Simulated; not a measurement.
# Ga2O3 (R-3c):V_Ga, thermodynamic levels from a 80-atom cell, part 2 of 3

Aim: at which Fermi levels does V_Ga in Ga2O3 (R-3c) change its charge? The model is a cell of 80 host atoms with 1 Ga taken out.

Place-levels on PBEsol runs: charge-transition levels and formation energies with image-charge correction and potential alignment at the atomic sites; PAW set soft_1.

So far: Set-up; The runs of each charge state.

**3. Levels against the band edges, PBEsol**

A charged cell interacts with its images and the background, and its potential has another zero than the host's. place-levels removes the first by a point-charge model, screened by the static dielectric constant since the ions have relaxed around the charge, and the second by comparing potentials at atoms far from the defect.

The host is a run of the defect-free crystal in the same cutoffs, grids and k-points, so that basis and sampling errors cancel in part in the differences. The host is run in a cell of 10 atoms on a matching mesh. Its band edges are searched through the zone by a band path, so the gap is smaller than, or equal to, that on the mesh. Chemical potentials are energies per atom of Ga (alpha-Ga (Cmce)), run with the same functional and cutoff.

The input, levels.point.yaml:

```yaml
host:
  run: host.point.run
states: [qm3.point.run, qm2_M1.point.run, qm1.point.run, qm1_M2.point.run, q0_M1.point.run, q0_M3.point.run, qp1.point.run, qp1_M2.point.run]
geometry_from:
  qm3.point.run: qm3.relax.run
  qm2_M1.point.run: qm2_M1.relax.run
  qm1.point.run: qm1.relax.run
  qm1_M2.point.run: qm1_M2.relax.run
  q0_M1.point.run: q0_M1.relax.run
  q0_M3.point.run: q0_M3.relax.run
  qp1.point.run: qp1.relax.run
  qp1_M2.point.run: qp1_M2.relax.run
  host.point.run: host.relax.run
chemical_potentials:
  Ga:
    energy: -3743.205341
    dataset: <sha256 of the dataset>
epsilon: [4.48, 4.48, 4.34]
static_epsilon: [13.08, 13.08, 18.82]
vertical:
  - { from: qm3.point.run, to: qm3.point_neutral.run }
  - { from: qm2_M1.point.run, to: qm2_M1.point_neutral.run }
  - { from: qm1.point.run, to: qm1.point_neutral.run }
  - { from: qm1_M2.point.run, to: qm1_M2.point_neutral.run }
  - { from: qp1.point.run, to: qp1.point_neutral.run }
  - { from: qp1_M2.point.run, to: qp1_M2.point_neutral.run }
```

The run is started by

```bash
$ dft place-levels levels.point.yaml -- --threads 8 --pin off --max-ram 15073MiB
```

The program printed:

```text
[... repeated set-up lines and file paths are left out, and long positions are rounded to six places ...]
(+1/0) 0.068 eV beneath the valence edge, in the valence band
(0/-1) 0.324 eV above the valence edge, 2.374 eV under the conduction edge
(-1/-2) 0.734 eV above the valence edge, 1.964 eV under the conduction edge
(-2/-3) 1.167 eV above the valence edge, 1.532 eV under the conduction edge
formation energy of charge +1: +9.610 eV with the Fermi level at the valence edge
formation energy of charge 0: +9.542 eV with the Fermi level at the valence edge
formation energy of charge -1: +9.866 eV with the Fermi level at the valence edge
formation energy of charge -2: +10.600 eV with the Fermi level at the valence edge
formation energy of charge -3: +11.767 eV with the Fermi level at the valence edge
vertical -3 to 0: no energy, since no alignment is typed
  the change from vertical[0].from (qm3.point.run) to vertical[0].to (qm3.point_neutral.run): by its potential at epsilon [4.48, 4.48, 4.34] it stands at 0.540 0.533 0.538, with an rms radius of about 4.2 Å (2.5 2.4 2.4 Å across the planes of the cell's [...]
vertical -2 to 0: no energy, since no alignment is typed
  the change from vertical[1].from (qm2_M1.point.run) to vertical[1].to (qm2_M1.point_neutral.run): by its potential at epsilon [4.48, 4.48, 4.34] it stands at 0.548 0.547 0.548, with an rms radius of about 4.2 Å (2.4 2.4 2.4 Å across the planes of the cell's [...]
vertical -1 to 0: no energy, since no alignment is typed
  the change from vertical[2].from (qm1.point.run) to vertical[2].to (qm1.point_neutral.run): by its spins about the atoms it stands at 0.355 0.355 0.355, with an rms radius of about 3.2 Å (1.8 1.8 1.8 Å across the planes of the cell's vectors); [...]
vertical -1 to 0: no energy, since no alignment is typed
  the change from vertical[3].from (qm1_M2.point.run) to vertical[3].to (qm1_M2.point_neutral.run): by its spins about the atoms it stands at 0.648 0.645 0.647, with an rms radius of about 3.1 Å (1.8 1.8 1.8 Å across the planes of the cell's vectors); [...]
vertical +1 to 0: no energy, since no alignment is typed
  the change from vertical[4].from (qp1.point.run) to vertical[4].to (qp1.point_neutral.run): by its potential at epsilon [4.48, 4.48, 4.34] it stands at 0.028 0.035 0.019, with an rms radius of about 6.0 Å (3.5 3.5 3.4 Å across the planes of the cell's [...]
vertical +1 to 0: no energy, since no alignment is typed
  the change from vertical[5].from (qp1_M2.point.run) to vertical[5].to (qp1_M2.point_neutral.run): by its potential at epsilon [4.48, 4.48, 4.34] it stands at 0.658 0.474 0.558, with an rms radius of about 4.2 Å (3.0 2.1 2.0 Å across the planes of the cell's [...]
  edges by pbesol, gap 2.698 eV; the host is sampled to repeats of 20.00 Å
  the defect's cells are sampled to repeats of 20.00 Å, like sampling
  charge +1: -142990.4731 eV with its correction of -0.293 eV, at epsilon [13.08, 13.08, 18.82], aligned at sites: -0.4464 eV, mean over 29 atomic sites at or beyond 5.00 Å from the defect at [0.5721, 0.5721, 0.5721], with +0.000000 for the charge's moments [...]
  charge 0: +0.000 eV for its dipole among its images, +0.000 omitted
  states[5] (q0_M3.point.run): levels filled in part (TS 0.009 eV): its energy is of no whole electron's
  charge -1: -142972.3144 eV with its correction of +0.545 eV, at epsilon [13.08, 13.08, 18.82], aligned at sites: -0.3916 eV, mean over 29 atomic sites at or beyond 5.00 Å from the defect at [0.5721, 0.5721, 0.5721], with +0.000000 for the charge's moments [...]
  charge -2: -142962.6286 eV with its correction of +1.334 eV, at epsilon [13.08, 13.08, 18.82], aligned at sites: -0.3607 eV, mean over 29 atomic sites at or beyond 5.00 Å from the defect at [0.5721, 0.5721, 0.5721], with +0.000000 for the charge's moments [...]
  states[1] (qm2_M1.point.run): levels filled in part (TS 0.006 eV): its energy is of no whole electron's
  charge -3: -142952.5106 eV with its correction of +2.388 eV, at epsilon [13.08, 13.08, 18.82], aligned at sites: -0.3368 eV, mean over 29 atomic sites at or beyond 5.00 Å from the defect at [0.5721, 0.5721, 0.5721], with +0.000000 for the charge's moments [...]
  charge +1: states[6] (qp1.point.run) stands 0.311 eV higher, with a moment of 0.00 μB against 2.00
  states[6] (qp1.point.run): levels filled in part (TS 0.011 eV): its energy is of no whole electron's
  charge 0: states[4] (q0_M1.point.run) stands 0.109 eV higher, with a moment of 1.00 μB against 3.00
  states[4] (q0_M1.point.run): levels filled in part (TS 0.011 eV): its energy is of no whole electron's
  charge -1: states[2] (qm1.point.run) stands 0.195 eV higher, with a moment of 0.00 μB against 2.00
  states[2] (qm1.point.run): levels filled in part (TS 0.011 eV): its energy is of no whole electron's
  of states[7] (qp1_M2.point.run): it parts from the run at its places by a charge that spreads by about 3 Å along one vector (1.4 Å or more is wide), by its potential at epsilon [4.48, 4.48, 4.34], taken for that of held ions (one typed too small widens it), [...]
  of states[5] (q0_M3.point.run): its displacements don't fall off away from the defect: farther atoms stand 0.02 Å off the host's places. [...]
  of states[3] (qm1_M2.point.run): it parts from the run at its places by a charge that spreads by about 1.8 Å along one vector (1.4 Å or more is wide), by the spins about the atoms, where the cell does not tell a trapped carrier from a band state. [...]
  of states[1] (qm2_M1.point.run): it parts from the run at its places by a charge that spreads by about 2.4 Å along one vector (1.4 Å or more is wide), by its potential at epsilon [4.48, 4.48, 4.34], taken for that of held ions (one typed too small widens [...]
  of states[0] (qm3.point.run): it parts from the run at its places by a charge that spreads by about 2.5 Å along one vector (1.4 Å or more is wide), by its potential at epsilon [4.48, 4.48, 4.34], taken for that of held ions (one typed too small widens it), [...]
  of states[6] (qp1.point.run): it parts from the run at its places by a charge that spreads by about 3.5 Å along one vector (1.4 Å or more is wide), by its potential at epsilon [4.48, 4.48, 4.34], taken for that of held ions (one typed too small widens it), [...]
  of states[4] (q0_M1.point.run): its displacements don't fall off away from the defect: farther atoms stand 0.021 Å off the host's places. [...]
  of states[2] (qm1.point.run): it parts from the run at its places by a charge that spreads by about 1.8 Å along one vector (1.4 Å or more is wide), by the spins about the atoms, where the cell does not tell a trapped carrier from a band state. [...]
  of vertical[0].from (qm3.point.run): it parts from the run at its places by a charge that spreads by about 2.5 Å along one vector (1.4 Å or more is wide), by its potential at epsilon [4.48, 4.48, 4.34], taken for that of held ions (one typed too small [...]
  vertical[0].to (qm3.point_neutral.run): levels filled in part (TS 0.016 eV): its energy is of no whole electron's
  of vertical[0].to (qm3.point_neutral.run): its moments are held at its close (magnetization.spin_locking), by a field of 0.028 eV a Bohr magneton, and its energy and levels are of the state that this holds: a run that lets them go can end lower
  vertical[1].from (qm2_M1.point.run): levels filled in part (TS 0.006 eV): its energy is of no whole electron's
  of vertical[1].from (qm2_M1.point.run): it parts from the run at its places by a charge that spreads by about 2.4 Å along one vector (1.4 Å or more is wide), by its potential at epsilon [4.48, 4.48, 4.34], taken for that of held ions (one typed too small [...]
  vertical[1].to (qm2_M1.point_neutral.run): levels filled in part (TS 0.013 eV): its energy is of no whole electron's
  of vertical[1].to (qm2_M1.point_neutral.run): it set out from the moments of a save, which an earlier run chose (saved_moments_taken)
  vertical[2].from (qm1.point.run): levels filled in part (TS 0.011 eV): its energy is of no whole electron's
  of vertical[2].from (qm1.point.run): it parts from the run at its places by a charge that spreads by about 1.8 Å along one vector (1.4 Å or more is wide), by the spins about the atoms, where the cell does not tell a trapped carrier from a band state. [...]
  vertical[2].to (qm1.point_neutral.run): levels filled in part (TS 0.012 eV): its energy is of no whole electron's
  of vertical[3].from (qm1_M2.point.run): its displacements don't fall off away from the defect: farther atoms stand 0.02 Å off the host's places. [...]
  vertical[3].to (qm1_M2.point_neutral.run): levels filled in part (TS 0.012 eV): its energy is of no whole electron's
  of vertical[3].to (qm1_M2.point_neutral.run): its displacements don't fall off away from the defect: farther atoms stand 0.02 Å off the host's places. [...]
  vertical[4].from (qp1.point.run): levels filled in part (TS 0.011 eV): its energy is of no whole electron's
  of vertical[4].from (qp1.point.run): its displacements don't fall off away from the defect: farther atoms stand 0.028 Å off the host's places. [...]
  vertical[4].to (qp1.point_neutral.run): levels filled in part (TS 0.012 eV): its energy is of no whole electron's
  of vertical[4].to (qp1.point_neutral.run): its displacements don't fall off away from the defect: farther atoms stand 0.028 Å off the host's places. [...]
  of vertical[5].from (qp1_M2.point.run): its displacements don't fall off away from the defect: farther atoms stand 0.021 Å off the host's places. [...]
  vertical[5].to (qp1_M2.point_neutral.run): levels filled in part (TS 0.005 eV): its energy is of no whole electron's
  of vertical[5].to (qp1_M2.point_neutral.run): its displacements don't fall off away from the defect: farther atoms stand 0.021 Å off the host's places. [...]
```

Wall time 1 s (8 threads of Arm Neoverse V1, shared host).

Under PBEsol the gap is 2.70 eV, (+1/0) -0.07 (outside the gap), (0/−1) 0.32, (−1/−2) 0.73, (−2/−3) 1.17 eV.

Levels between the charges placed, in eV above the valence top:

|  | gap (eV) | (+1/0) | (0/−1) | (−1/−2) | (−2/−3) |
| --- | --- | --- | --- | --- | --- |
| PBEsol | 2.70 | -0.07 | 0.32 | 0.73 | 1.17 |

Corrections by state:

| charge | moment (μB) | image terms and alignment (eV) | band filling (eV) | ε used | over the lowest of its charge, as the program ranks them, band filling apart (eV) |
| --- | --- | --- | --- | --- | --- |
| +1 | 2.0 | -0.293 | - | principal values (13.08, 13.08, 18.82) | 0.000 |
| 0 | 3.0 | 0.000 | - | - | 0.000 |
| −1 | 2.0 | 0.545 | - | principal values (13.08, 13.08, 18.82) | 0.000 |
| −2 | 1.0 | 1.334 | - | principal values (13.08, 13.08, 18.82) | 0.000 |
| −3 | 0.0 | 2.388 | - | principal values (13.08, 13.08, 18.82) | 0.000 |
| +1 | 0.0 | -0.340 | - | principal values (13.08, 13.08, 18.82) | 0.311 |
| 0 | 1.0 | 0.000 | - | - | 0.109 |
| −1 | 0.0 | 0.550 | - | principal values (13.08, 13.08, 18.82) | 0.195 |

The charged structures listed were also run neutral, and place-levels reads from each pair, by the potential or the spins, how wide the charge is by which they differ; that can be the carrier of either run.

| charge | rms radius (Å) | spread where it is widest against the cell (Å) | wide from (Å) | reading |
| --- | --- | --- | --- | --- |
| +1 | 4.2 | 2.96 | 1.43 | wide |
| −1 | 3.1 | 1.81 | 1.43 | wide |
| −2 | 4.2 | 2.42 | 1.43 | wide |
| −3 | 4.2 | 2.49 | 1.43 | wide |

The neutral runs of these pairs need not share the spin of the lowest neutral state, and very wide values only mean spread over the cell.

From the program's caveats on the states, each cut to its opening words:

- charge +1 (2 μB): it parts from the run at its places by a charge that spreads by about 3 Å along one vector (1.4 Å or more is wide), by its potential at epsilon [4.48, 4.48, [...]
- charge +1 (2 μB), 0 (1 μB): its displacements don't fall off away from the defect: farther atoms stand 0.021 Å off the host's places
- charge 0 (3 μB), −1 (2 μB): its displacements don't fall off away from the defect: farther atoms stand 0.02 Å off the host's places
- charge −1 (2 μB), −1: it parts from the run at its places by a charge that spreads by about 1.8 Å along one vector (1.4 Å or more is wide), by the spins about the atoms, where the [...]
- charge −2 (1 μB): it parts from the run at its places by a charge that spreads by about 2.4 Å along one vector (1.4 Å or more is wide), by its potential at epsilon [4.48, 4.48, [...]
- charge −3: it parts from the run at its places by a charge that spreads by about 2.5 Å along one vector (1.4 Å or more is wide), by its potential at epsilon [4.48, 4.48, [...]
- charge +1: it parts from the run at its places by a charge that spreads by about 3.5 Å along one vector (1.4 Å or more is wide), by its potential at epsilon [4.48, 4.48, [...]
- charge +1: its displacements don't fall off away from the defect: farther atoms stand 0.028 Å off the host's places
- charge 0 (1 μB): its moments are held at its close (magnetization.spin_locking), by a field of 0.033 eV a Bohr magneton, and its energy and levels are of the state that this [...]

The host's formation energy from the elements is -1.922 eV per atom; it sets how far the chemical potentials can move.

Limit set by the element alone; other compounds of these elements are not counted. Chemical potentials from the elements' reference states: Ga 0.00 eV, O -3.20 eV. Formation energy by charge state (Ga-rich; gap 2.70 eV):

| charge | at valence top (eV) | at conduction bottom (eV) | correction included (eV) |
| --- | --- | --- | --- |
| +1 | 9.61 | 12.31 | -0.29 |
| 0 | 9.54 | 9.54 | 0.00 |
| −1 | 9.87 | 7.17 | 0.54 |
| −2 | 10.60 | 5.20 | 1.33 |
| −3 | 11.77 | 3.67 | 2.39 |

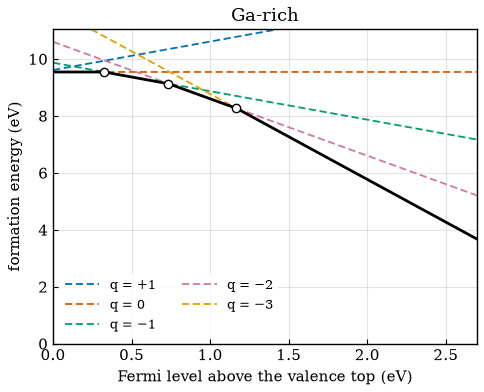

Formation energy against Fermi level; the thick line follows the lowest charge state and circles mark the transition levels.

Limit set by the element alone; other compounds of these elements are not counted. Chemical potentials from the elements' reference states: O 0.00 eV, Ga -4.81 eV. Formation energies (O-rich), with the Fermi level at the valence top and at the conduction bottom (gap 2.70 eV):

| charge | at valence top (eV) | at conduction bottom (eV) | correction included (eV) |
| --- | --- | --- | --- |
| +1 | 4.80 | 7.50 | -0.29 |
| 0 | 4.74 | 4.74 | 0.00 |
| −1 | 5.06 | 2.36 | 0.54 |
| −2 | 5.79 | 0.40 | 1.33 |
| −3 | 6.96 | -1.13 | 2.39 |

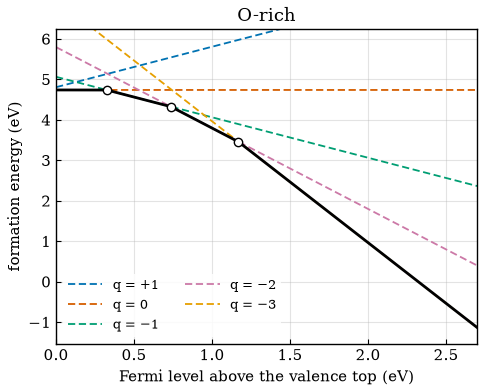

Formation energy against Fermi level; the thick line follows the lowest charge state and circles mark the transition levels.

(Part 2 of 3 ends here.)

[Logs are printed without paths, hosts, clocks, repeated set-up lines and the standing remarks that a program may print on its own settings, such as how far it seeks lower states.]

[Hosts, paths, dates, database ids (printed as entryN), source tags and the programs' standing remarks are cut or masked in the printed files.]

[Where a table of states has a column of steps, it counts the stored structures, which are thinned; the runs took as many ionic steps or more.]

[A defect's name tells the site on which it was built; relaxed atoms can leave that site.]

[For some hosts the program warned that the k-mesh of the response run may be too coarse for force constants and the static dielectric constant; such warnings are not shown here.]
